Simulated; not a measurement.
# MgSc3Ru2 (P4/mmm): convergence test of the plane-wave cutoff in Python

How high a cutoff does MgSc3Ru2 (P4/mmm) need? The task is a convergence test of the plane-wave cutoff, for MgSc3Ru2 (P4/mmm).

Computed with an electronic-structure code, driven from Python. Level of theory: DFT PBEsol, plane waves, PAW.

**1. The structure**

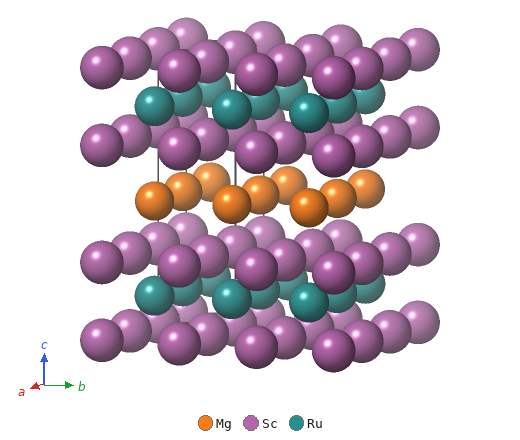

The starting structure, viewed slightly off an axis; magnesium orange, scandium pink, ruthenium teal. 3×3×1 cells are drawn. Atoms on cell faces are repeated.

The script holds or builds the structure itself.

**2. The code**

The input, ecut_mgsc3ru2.py:

```python
# -*- coding: utf-8 -*-
"""Cutoff test for MgSc3Ru2."""

import dft as az
from tabulate import tabulate


def main():
    structure = (
        az.Lattice.of((3.24109167, 0.0, 0.0), (0.0, 3.24109167, 0.0), (0.0, 0.0, 10.83434621))
        .atom("Mg", (0.5, 0.5, 0.5))
        .atom("Sc", (0.0, 0.0, 0.0))
        .atom("Sc", (0.0, 0.0, 0.71455229))
        .atom("Sc", (0.0, 0.0, 0.28544771))
        .atom("Ru", (0.5, 0.5, 0.84736023))
        .atom("Ru", (0.5, 0.5, 0.15263977))
    )

    base = (
        structure.calculation()
        .functional("pbesol")
        .kpoints(length=24)
        .occupations("gaussian", width=0.15)
        .forces()
        .stress()
    )

    rows = []
    for value in [300, 400, 500, 600, 700]:
        report = base.basis(value).run(threads=1, pin="off").report
        rows.append((value, report["free_energy_ev"] / len(report["lattice"]["sites"]), report["n_iterations"], sum(report["stress_gpa"][i][i] for i in range(3)) / 3, max(abs(f) for row in report["forces_ev_ang"] for f in row), report["n_pw"]))

    print(tabulate(rows, headers=["cutoff (eV)", "F/atom (eV)", "iterations", "P (GPa)", "max component (eV/A)", "plane waves"], floatfmt=".4f", tablefmt="github"))

    # the last row is the reference
    for row in rows[:-1]:
        shift = 1000 * (row[1] - rows[-1][1])
        print(f"{row[0]}: {shift:+.2f} meV/atom" + ("  (within 1 meV)" if abs(shift) < 1 else ""))


if __name__ == "__main__":
    main()
```

**3. The calls as engine input**

The package turns the script's settings into the engine's input (first run):

```yaml
crystal:
  lattice:
    - [3.24109167, 0.0, 0.0]
    - [0.0, 3.24109167, 0.0]
    - [0.0, 0.0, 10.83434621]
  atoms:
    - { symbol: Mg, position: [0.5, 0.5, 0.5] }
    - { symbol: Sc, position: [0.0, 0.0, 0.0] }
    - { symbol: Sc, position: [0.0, 0.0, 0.71455229] }
    - { symbol: Sc, position: [0.0, 0.0, 0.28544771] }
    - { symbol: Ru, position: [0.5, 0.5, 0.84736023] }
    - { symbol: Ru, position: [0.5, 0.5, 0.15263977] }
basis:
  ecutwfc: 300.0
kpoints:
  mp_grid:
    grid: [7, 7, 2]
hamiltonian:
  xc: pbesol
scf:
  occupations:
    method: gaussian
    width: 0.15
output:
  forces: true
  stress: true
```

**4. The run**

Launch:

```sh
$ python ecut_mgsc3ru2.py
```

Standard output:

```text
DeckWarning: basis.ecutwfc = 300 eV is below the records' recommended 420 eV, and the density's cutoff is lower with it unless basis.ecutrho_ratio is high enough to keep the records' density cutoff: compare with a run at a higher cutoff
DeckWarning: basis.ecutwfc = 400 eV is below the records' recommended 420 eV, and the density's cutoff is lower with it unless basis.ecutrho_ratio is high enough to keep the records' density cutoff: compare with a run at a higher cutoff
|   cutoff (eV) |   F/atom (eV) |   iterations |   P (GPa) |   max component (eV/A) |   plane waves |
|---------------|---------------|--------------|-----------|------------------------|---------------|
|           300 |    -3313.5519 |            8 |   -3.2654 |                 0.3136 |          1379 |
|           400 |    -3313.6249 |            7 |   -3.1744 |                 0.2994 |          2091 |
|           500 |    -3313.6257 |            7 |   -3.1793 |                 0.2998 |          2883 |
|           600 |    -3313.6260 |            7 |   -3.1795 |                 0.2998 |          3843 |
|           700 |    -3313.6261 |            7 |   -3.1798 |                 0.2998 |          4711 |
300: +74.24 meV/atom
400: +1.18 meV/atom
500: +0.37 meV/atom  (within 1 meV)
600: +0.13 meV/atom  (within 1 meV)
```

(Warnings from the package without file and line.)

Run time: 18 s. Hardware: 1 thread of Intel Xeon 6975P-C (Granite Rapids), shared host; peak memory 0.62 GiB.

**5. Inputs of later runs**

The engine's inputs for some of the other runs:

Run 2, against run 1:

```diff
@@ -14 +14 @@
-  ecutwfc: 300.0
+  ecutwfc: 400.0
```

Run 3, against run 1:

```diff
@@ -14 +14 @@
-  ecutwfc: 300.0
+  ecutwfc: 500.0
```

Run 4, against run 1:

```diff
@@ -14 +14 @@
-  ecutwfc: 300.0
+  ecutwfc: 600.0
```

**6. What each run gave**

From the records of these 5 runs:

```
run  cutoff (eV)  energy from run 5 (meV/atom)  pressure (GPa)  SCF cycles  CPU time (s)
  1          300                         74.24           -3.27           8           1.7
  2          400                          1.18           -3.17           7           2.4
  3          500                          0.37           -3.18           7           3.2
  4          600                          0.13           -3.18           7           4.3
  5          700                          0.00           -3.18           7           5.1
```

Energies are free energies F = E - TS of the smeared occupations. 

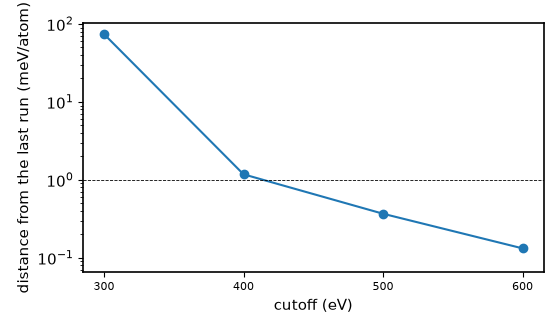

How far each run lies from the last one; the dashed line marks 1 meV/atom.

**7. Outcome**

| quantity | value |
| --- | --- |
| runs compared | 5 |
| last run but one, from the last | +0.13 meV/atom |
| within 5 meV/atom of the last run from | 400 |

What this shows: Runs 1, 2: each has a cutoff under the recommended one; the sweep itself shows how far that matters. From 500 eV on it stays within 1 meV an atom of the value at 700 eV; the first row (300 eV) is off by 74.2 meV and the last but one by 0.13 meV. The energy falls steadily, as expected when plane waves are added. The pressure moves from -3.27 to -3.18 GPa (the program's stress holds a Pulay correction, so it settles early). Caveats:
- No spin polarisation was allowed.
- The mesh is modest for a metal, so energies can be off by several to tens of meV an atom and pressures by half a GPa or more; differences at equal mesh fare better.
- Pressure is positive in compression.
- This cell is a computed structure, which may not be the phase found in nature.
- Shifts are counted from the last row, which is itself no proven limit.
